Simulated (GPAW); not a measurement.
# The Se K absorption edge of CuSe with and without a core hole

CuSe (space group P4/nmm, No. 129), a = 3.775 Å and c = 5.438 Å. The nearest neighbours of the Se atom in question are four Cu at 2.41 Å. The Se K edge was computed with LDA in GPAW, from dipole transitions into the empty bands. Each line is drawn as a Gaussian of 2.33 eV full width that widens to 3.5 eV at 25 eV.

Both curves are for the same site and scaled to the same mean over the first 20 eV, so a change of the whole doesn't show. Each counts energy from its own Fermi level.

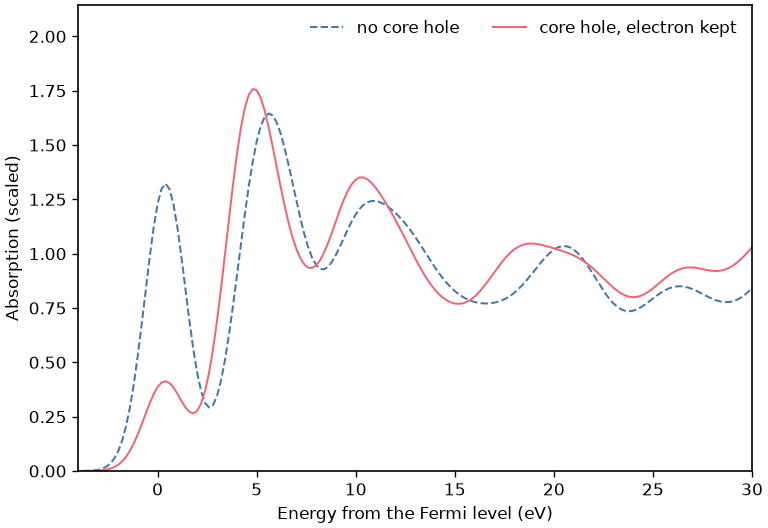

Point by point the curves differ by up to 52 % of the greatest height. In a metal the hole can pull levels below the Fermi level, where they fill and no longer absorb. Only 7.5 Å part a hole from its images, so a larger cell could change the shape somewhat. Whether CuSe takes this structure at room conditions isn't tested here.

Run times and hardware (GPAW, LDA, CuSe, cutoff 430 eV), all on 4 MPI ranks of Arm Neoverse N1, shared host:

| run | atoms | k-mesh | spectrum's k-mesh | empty bands | core hole | wall time |
| --- | --- | --- | --- | --- | --- | --- |
| SCF | 4 | 7×7×5 | – | – | – | 17 s |
| core-level spectrum | 4 | 9×9×6 | 6×6×4 | 49 | – | 64 s |
| core-level spectrum | 16 | 4×4×4 | 4×4×4 | 187 | XCH | 15 min |
